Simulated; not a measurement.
# Fe on the Ga site in GaP: how the atoms around it move

Fe on the Ga site in GaP, a crystal with space group F4̄3m: neutral, in a supercell of 128 atoms whose total spin moment was set to 5 μB. The atoms were relaxed with PBE.

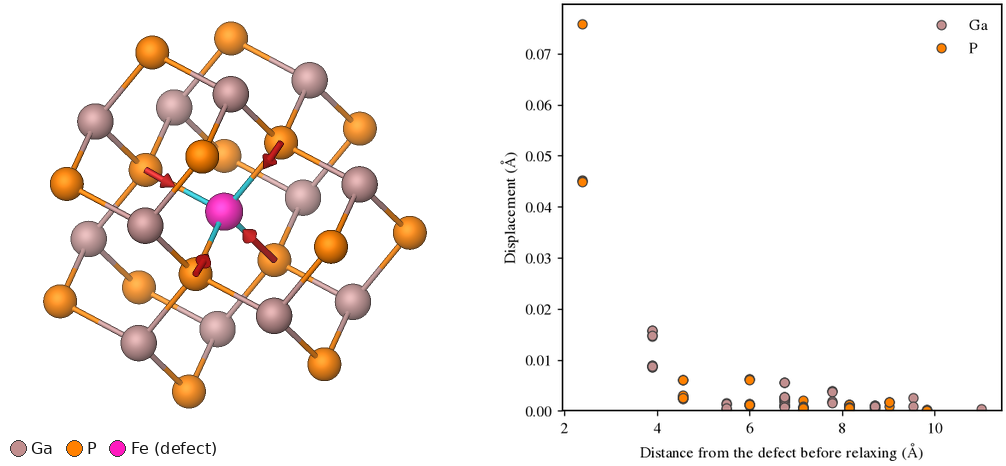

Left: the surroundings of the defect before relaxing, with arrows 20 times as long as the displacements. Right: how far each other atom moves.

The nearest neighbours of the Fe atom are four P. Their distance from it shrinks from 2.38 to 2.33 Å on average. The largest displacement of another atom is 0.08 Å; beyond 7.8 Å, half the shortest distance between a defect and its periodic image, no atom moves by more than 0.01 Å.

Cost of the run (relaxation of atoms, PBE, spin-polarised, Ga63FeP64, 128 atoms, k-mesh 1×1×1, cutoff 420 eV): 33 min of wall time on 4 threads of Arm Neoverse V1, shared host.
